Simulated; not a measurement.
# CH₄ClFSSi: single points with varied inputs

Aim: run CH₄ClFSSi under a spread of inputs, and see what each costs and gives.

The runs use an electronic-structure code, Gaussian basis; the settings change from run to run.

### 1 The relaxed structure

The geometry comes from an earlier relaxation with PBE0-D4 in a triple-zeta def2 set; it is a stationary point, not always the lowest conformer.

SMILES `CS[SiH](F)Cl`, 9 atoms, charge 0, spin multiplicity 1.

Atoms are counted from 1 here; the program's logs count them from 0.

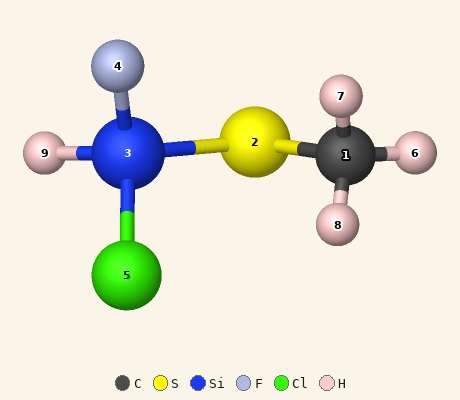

The geometry (carbon dark grey, sulfur yellow, silicon blue, fluorine light blue, chlorine green, hydrogen pink); atoms are numbered from 1 in the order of the file.

### 2 B3LYP5/x2c-TZVPPall

Set apart from the defaults: charge +1, multiplicity 2, high accuracy.

Contents of in.yaml:

```yaml
crystal:
  periodic: [false, false, false]
  atoms:
    - {symbol: C, position_ang: [-0.662049, -1.024756, -0.933001]}
    - {symbol: S, position_ang: [0.780273, -1.101973, 0.172852]}
    - {symbol: Si, position_ang: [0.740973, 0.828695, 0.986133]}
    - {symbol: F, position_ang: [-0.567409, 1.071671, 1.859634]}
    - {symbol: Cl, position_ang: [0.691770, 2.269066, -0.462925]}
    - {symbol: H, position_ang: [-0.708620, -1.988791, -1.437376]}
    - {symbol: H, position_ang: [-1.578893, -0.871801, -0.366482]}
    - {symbol: H, position_ang: [-0.536576, -0.236460, -1.673464]}
    - {symbol: H, position_ang: [1.929130, 1.008051, 1.837529]}
basis:
  gaussian: {orbitals: x2c-TZVPPall}
total_charge: 1
magnetization: {spin_polarized: true, initial_magnetization: 1}
hamiltonian: {xc: {name: B3LYP5}}
accuracy: high
output: {forces: true}
```

The run is started by

```
$ dft run in.yaml --threads 4 --pin off --events-out ev --progress --plain --max-ram 10444MiB
```

The program printed (excerpt; [...] marks lines left out):

```text
Functional definition: B3LYP5
  name "B3LYP5"
  cite "Stephens, Devlin, Chabalowski & Frisch, J. Phys. Chem. 98, 11623 (1994) doi:10.1021/j100096a001"
  cite "Becke, Phys. Rev. A 38, 3098 (1988) doi:10.1103/PhysRevA.38.3098"
  cite "Lee, Yang & Parr, Phys. Rev. B 37, 785 (1988) doi:10.1103/PhysRevB.37.785"
  cite "Vosko, Wilk & Nusair, Can. J. Phys. 58, 1200 (1980) doi:10.1139/p80-159"
[...]
4139 factors; integrals over basis functions are off by at most 3.0e-8 eV
[...]
mean field -35134.31322727 eV, -1291.1621962094 hartree, gradient 8.2e-8 eV, S^2 0.754495; 2 other end points of the search recorded, 0 dependent functions left out
[...]
reference -35134.31327051 eV, -1291.1621977982 hartree; 33, 32 occupied and 211, 212 virtual orbitals, 4139 factors
Total energy: -35134.31327051 eV, -1291.1621977982 hartree
Relativity: scalar
Atom 0 at    -0.662049    -1.024756    -0.933001 Å, force     0.099140    -0.796336    -0.266317 eV/Å
Atom 1 at     0.780273    -1.101973     0.172852 Å, force    -0.502417    -1.476059    -1.152055 eV/Å
Atom 2 at     0.740973     0.828695     0.986133 Å, force    -0.012580     3.578248     1.645607 eV/Å
Atom 3 at    -0.567409     1.071671     1.859634 Å, force     0.267406    -0.712897    -0.381176 eV/Å
Atom 4 at     0.691770     2.269066    -0.462925 Å, force     0.142911    -0.672182    -0.023559 eV/Å
Atom 5 at    -0.708620    -1.988791    -1.437376 Å, force     0.035210     0.010397     0.045779 eV/Å
Atom 6 at    -1.578893    -0.871801    -0.366482 Å, force    -0.031176     0.187744     0.239083 eV/Å
Atom 7 at    -0.536576    -0.236460    -1.673464 Å, force     0.102475     0.222883     0.095926 eV/Å
Atom 8 at     1.929130     1.008051     1.837529 Å, force    -0.100968    -0.341798    -0.203288 eV/Å
Dipole moment:     0.018961    -0.972159    -0.407865 e Å
```

Wall time 40 s (4 threads of Arm Neoverse V1, shared host); peak memory 2 GiB.

Largest force 3.939 eV/Å, ⟨S²⟩ 0.754.

### 3 SPW92/def2-mTZVPP

Options: charge -1, multiplicity 2, atoms shaken by 0.15 Å.

Contents of in.yaml:

```yaml
crystal:
  periodic: [false, false, false]
  atoms:
    - {symbol: C, position_ang: [-0.923823, -1.098063, -0.890262]}
    - {symbol: S, position_ang: [1.182224, -1.286774, 0.312245]}
    - {symbol: Si, position_ang: [0.564719, 0.760260, 1.059121]}
    - {symbol: F, position_ang: [-0.519439, 1.114548, 1.783594]}
    - {symbol: Cl, position_ang: [0.934278, 2.196635, -0.585241]}
    - {symbol: H, position_ang: [-0.546251, -1.735281, -1.633378]}
    - {symbol: H, position_ang: [-1.801959, -0.828077, -0.349248]}
    - {symbol: H, position_ang: [-0.614665, -0.293981, -1.833317]}
    - {symbol: H, position_ang: [2.141411, 1.002076, 1.975193]}
basis:
  gaussian: {orbitals: def2-mTZVPP}
total_charge: -1
magnetization: {spin_polarized: true, initial_magnetization: 1}
hamiltonian: {xc: {name: SPW92}}
output: {forces: true}
```

The command is unchanged.

The program printed (excerpt; [...] marks lines left out):

```text
Functional definition: SPW92
  name "SPW92"
  cite "Dirac, Proc. Camb. Phil. Soc. 26, 376 (1930) doi:10.1017/S0305004100016108"
  cite "Slater, Phys. Rev. 81, 385 (1951) doi:10.1103/PhysRev.81.385"
  cite "Perdew & Wang, Phys. Rev. B 45, 13244 (1992) doi:10.1103/PhysRevB.45.13244"
[...]
1322 factors; their error is unknown
[...]
mean field -34918.99651785 eV, -1283.2494530850 hartree, gradient 1.8e-5 eV, S^2 0.752536; 3 other end points of the search recorded, 0 dependent functions left out
[...]
reference -34918.99655591 eV, -1283.2494544837 hartree; 34, 33 occupied and 110, 111 virtual orbitals, 1322 factors
Total energy: -34918.99655591 eV, -1283.2494544837 hartree
Atom 0 at    -0.923823    -1.098063    -0.890262 Å, force     1.966182     3.859894    -3.197793 eV/Å
Atom 1 at     1.182224    -1.286774     0.312245 Å, force    -0.913608     2.309294     1.325078 eV/Å
Atom 2 at     0.564719     0.760260     1.059121 Å, force    19.044829    -6.613564    -9.874372 eV/Å
Atom 3 at    -0.519439     1.114548     1.783594 Å, force   -14.371818     4.538401     9.046928 eV/Å
Atom 4 at     0.934278     2.196635    -0.585241 Å, force    -0.606541    -0.370789     0.773743 eV/Å
Atom 5 at    -0.546251    -1.735281    -1.633378 Å, force    -0.520507    -3.006422    -0.118382 eV/Å
Atom 6 at    -1.801959    -0.828077    -0.349248 Å, force    -1.018842    -0.519178     0.097350 eV/Å
Atom 7 at    -0.614665    -0.293981    -1.833317 Å, force    -1.082011    -0.300122     2.871739 eV/Å
Atom 8 at     2.141411     1.002076     1.975193 Å, force    -2.497685     0.102485    -0.924291 eV/Å
Dipole moment:    -0.319788     0.670490     0.294625 e Å
```

Wall time 2 s (4 threads of Arm Neoverse V1, shared host); peak memory 0.44 GiB.

Largest force 22.449 eV/Å, ⟨S²⟩ 0.753.

### 4 rPW86-PBE/cc-pVDZ

Options: charge +1, multiplicity 2, coordinates scaled by 0.96, D3(BJ) dispersion.

Contents of in.yaml:

```yaml
crystal:
  periodic: [false, false, false]
  atoms:
    - {symbol: C, position_ang: [-0.635567, -0.983766, -0.895681]}
    - {symbol: S, position_ang: [0.749062, -1.057894, 0.165938]}
    - {symbol: Si, position_ang: [0.711334, 0.795547, 0.946688]}
    - {symbol: F, position_ang: [-0.544713, 1.028804, 1.785248]}
    - {symbol: Cl, position_ang: [0.664099, 2.178303, -0.444408]}
    - {symbol: H, position_ang: [-0.680275, -1.909239, -1.379881]}
    - {symbol: H, position_ang: [-1.515737, -0.836929, -0.351823]}
    - {symbol: H, position_ang: [-0.515113, -0.227002, -1.606526]}
    - {symbol: H, position_ang: [1.851964, 0.967729, 1.764028]}
basis:
  gaussian: {orbitals: cc-pVDZ}
total_charge: 1
magnetization: {spin_polarized: true, initial_magnetization: 1}
hamiltonian: {xc: {name: rPW86-PBE}, dispersion: d3bj}
output: {forces: true}
```

Launched as before.

The program printed (excerpt; [...] marks lines left out):

```text
Functional definition: rPW86-PBE
  name "rPW86-PBE"
  cite "Murray, Lee & Langreth, J. Chem. Theory Comput. 5, 2754 (2009) doi:10.1021/ct900365q"
  cite "Perdew, Burke & Ernzerhof, Phys. Rev. Lett. 77, 3865 (1996) doi:10.1103/PhysRevLett.77.3865"
  parent pbe
[...]
1301 factors; their error is unknown
[...]
mean field -35082.54517632 eV, -1289.2597554267 hartree, gradient 1.7e-5 eV, S^2 0.752398; 6 other end points of the search recorded, 0 dependent functions left out
[...]
reference -35082.54526899 eV, -1289.2597588321 hartree; 33, 32 occupied and 69, 70 virtual orbitals, 1301 factors
Total energy: -35082.80929400 eV, -1289.2694615722 hartree
Atom 0 at    -0.635567    -0.983766    -0.895681 Å, force     0.595198    -0.847315     0.105477 eV/Å
Atom 1 at     0.749062    -1.057894     0.165938 Å, force     1.145847    -3.560759    -0.843797 eV/Å
Atom 2 at     0.711334     0.795547     0.946688 Å, force     3.291554     2.309820     0.673960 eV/Å
Atom 3 at    -0.544713     1.028804     1.785248 Å, force    -4.481977     0.190352     2.795327 eV/Å
Atom 4 at     0.664099     2.178303    -0.444408 Å, force     0.129207     1.566431    -2.257577 eV/Å
Atom 5 at    -0.680275    -1.909239    -1.379881 Å, force    -0.178231    -1.984606    -1.086616 eV/Å
Atom 6 at    -1.515737    -0.836929    -0.351823 Å, force    -2.082585     0.538460     1.349439 eV/Å
Atom 7 at    -0.515113    -0.227002    -1.606526 Å, force     0.224419     1.883797    -1.536324 eV/Å
Atom 8 at     1.851964     0.967729     1.764028 Å, force     1.356568    -0.096181     0.800111 eV/Å
Dipole moment:    -0.032052    -0.775265    -0.395530 e Å
```

Run time: 8.5 s. Hardware: 4 threads of Arm Neoverse V1, shared host; peak memory 0.44 GiB.

Largest force 5.286 eV/Å, ⟨S²⟩ 0.752.

### 5 r2SCAN/6-31G*

Set apart from the defaults: unrestricted orbitals, atoms shaken by 0.03 Å.

Contents of in.yaml:

```yaml
crystal:
  periodic: [false, false, false]
  atoms:
    - {symbol: C, position_ang: [-0.665422, -0.951408, -0.893730]}
    - {symbol: S, position_ang: [0.776912, -1.104222, 0.216332]}
    - {symbol: Si, position_ang: [0.741790, 0.826032, 0.987656]}
    - {symbol: F, position_ang: [-0.567838, 1.072186, 1.862258]}
    - {symbol: Cl, position_ang: [0.667936, 2.281134, -0.468062]}
    - {symbol: H, position_ang: [-0.743179, -1.947398, -1.484758]}
    - {symbol: H, position_ang: [-1.645699, -0.880889, -0.389506]}
    - {symbol: H, position_ang: [-0.512060, -0.205716, -1.678517]}
    - {symbol: H, position_ang: [1.943972, 1.003794, 1.827674]}
basis:
  gaussian: {orbitals: "6-31G*"}
magnetization: {spin_polarized: true, initial_magnetization: 0}
hamiltonian: {xc: {name: r2SCAN}}
output: {forces: true}
```

Launched as before.

The program printed (excerpt; [...] marks lines left out):

```text
Functional definition: r2SCAN
  name "r2SCAN"
  cite "Furness, Kaplan, Ning, Perdew & Sun, J. Phys. Chem. Lett. 11, 8208 (2020) doi:10.1021/acs.jpclett.0c02405"
  cite "Furness, Kaplan, Ning, Perdew & Sun, J. Phys. Chem. Lett. 11, 9248 (2020) doi:10.1021/acs.jpclett.0c03077"
  parent r2scan
[...]
1114 factors; their error is unknown
[...]
mean field -35052.94053301 eV, -1288.1718048516 hartree, gradient 3.8e-5 eV, S^2 0.000000; 0 other end points of the search recorded, 0 dependent functions left out
[...]
reference -35052.94054362 eV, -1288.1718052415 hartree; 33, 33 occupied and 62, 62 virtual orbitals, 1114 factors
Total energy: -35052.94054362 eV, -1288.1718052415 hartree
Atom 0 at    -0.665422    -0.951408    -0.893730 Å, force    -0.675201    -2.280888    -1.533901 eV/Å
Atom 1 at     0.776912    -1.104222     0.216332 Å, force    -0.116156    -0.272606    -0.222862 eV/Å
Atom 2 at     0.741790     0.826032     0.987656 Å, force     0.385857     0.355511     0.099074 eV/Å
Atom 3 at    -0.567838     1.072186     1.862258 Å, force    -0.400179     0.095775     0.309206 eV/Å
Atom 4 at     0.667936     2.281134    -0.468062 Å, force     0.071234    -0.030832    -0.025254 eV/Å
Atom 5 at    -0.743179    -1.947398    -1.484758 Å, force     0.332768     1.357853     1.017296 eV/Å
Atom 6 at    -1.645699    -0.880889    -0.389506 Å, force     0.505953     0.417260     0.071958 eV/Å
Atom 7 at    -0.512060    -0.205716    -1.678517 Å, force    -0.097112     0.306514     0.312527 eV/Å
Atom 8 at     1.943972     1.003794     1.827674 Å, force    -0.007165     0.051412    -0.028044 eV/Å
Dipole moment:    -0.097029    -0.212123    -0.141480 e Å
```

Run time: 4.4 s. Hardware: 4 threads of Arm Neoverse V1, shared host; peak memory 0.44 GiB.

Largest force 2.830 eV/Å, dipole 1.31 D, ⟨S²⟩ 0.000.

### 6 wB97X-V/x2c-TZVPPall

Options: a point charge of 0.50 e beside it, the search for lower states set to off.

Contents of in.yaml:

```yaml
crystal:
  periodic: [false, false, false]
  atoms:
    - {symbol: C, position_ang: [-0.662049, -1.024756, -0.933001]}
    - {symbol: S, position_ang: [0.780273, -1.101973, 0.172852]}
    - {symbol: Si, position_ang: [0.740973, 0.828695, 0.986133]}
    - {symbol: F, position_ang: [-0.567409, 1.071671, 1.859634]}
    - {symbol: Cl, position_ang: [0.691770, 2.269066, -0.462925]}
    - {symbol: H, position_ang: [-0.708620, -1.988791, -1.437376]}
    - {symbol: H, position_ang: [-1.578893, -0.871801, -0.366482]}
    - {symbol: H, position_ang: [-0.536576, -0.236460, -1.673464]}
    - {symbol: H, position_ang: [1.929130, 1.008051, 1.837529]}
basis:
  gaussian: {orbitals: x2c-TZVPPall, point_charges: [{charge: 0.50, position_ang: [6.338, 0.349, 0.907]}]}
hamiltonian: {xc: {name: wB97X-V}}
scf: {lower_state_search: off}
output: {forces: true}
```

The command is unchanged.

The program printed (excerpt; [...] marks lines left out):

```text
Functional definition: wB97X-V
  name "wB97X-V"
  cite "Mardirossian & Head-Gordon, Phys. Chem. Chem. Phys. 16, 9904 (2014) doi:10.1039/C3CP54374A"
  cite "Becke, J. Chem. Phys. 107, 8554 (1997) doi:10.1063/1.475007"
  cite "Vydrov & Van Voorhis, J. Chem. Phys. 133, 244103 (2010) doi:10.1063/1.3521275"
[...]
      + integral(e_c_pw_opposite_spin*poly(b97_u_opposite, cos0, cos1)) + vv10(b, c)
[...]
1475 factors; their error is unknown
286 factors; integrals over basis functions are off by at most 1.5e-5 eV
[...]
mean field -35143.42463042 eV, -1291.4970340992 hartree, gradient 4.8e-6 eV, S^2 0.000000; 0 other end points of the search recorded, 0 dependent functions left out
[...]
reference -35143.42462857 eV, -1291.4970340312 hartree; 33, 33 occupied and 211, 211 virtual orbitals, 1475 factors
Total energy: -35143.42462857 eV, -1291.4970340312 hartree
Relativity: scalar
Atom 0 at    -0.662049    -1.024756    -0.933001 Å, force    -0.037680    -0.004702    -0.058545 eV/Å
Atom 1 at     0.780273    -1.101973     0.172852 Å, force     0.092412     0.054842     0.082776 eV/Å
Atom 2 at     0.740973     0.828695     0.986133 Å, force    -0.104498    -0.002647    -0.061368 eV/Å
Atom 3 at    -0.567409     1.071671     1.859634 Å, force     0.024463    -0.009042     0.018603 eV/Å
Atom 4 at     0.691770     2.269066    -0.462925 Å, force     0.050372    -0.036723     0.041225 eV/Å
Atom 5 at    -0.708620    -1.988791    -1.437376 Å, force    -0.012748    -0.000052    -0.004769 eV/Å
Atom 6 at    -1.578893    -0.871801    -0.366482 Å, force     0.001053     0.000377     0.016085 eV/Å
Atom 7 at    -0.536576    -0.236460    -1.673464 Å, force    -0.004817     0.000829    -0.008035 eV/Å
Atom 8 at     1.929130     1.008051     1.837529 Å, force    -0.003822    -0.001444    -0.020734 eV/Å
Dipole moment:    -0.180239    -0.190656    -0.219656 e Å
Checks for a lower state left out: stability, starts, cluster_reference, orbital_swaps, neighbouring_geometries, increment
```

It took 8 s on 4 threads of Arm Neoverse V1, shared host; peak memory 0.83 GiB.

Largest force 0.136 eV/Å, dipole 1.64 D.

[end of part 1 of 2]
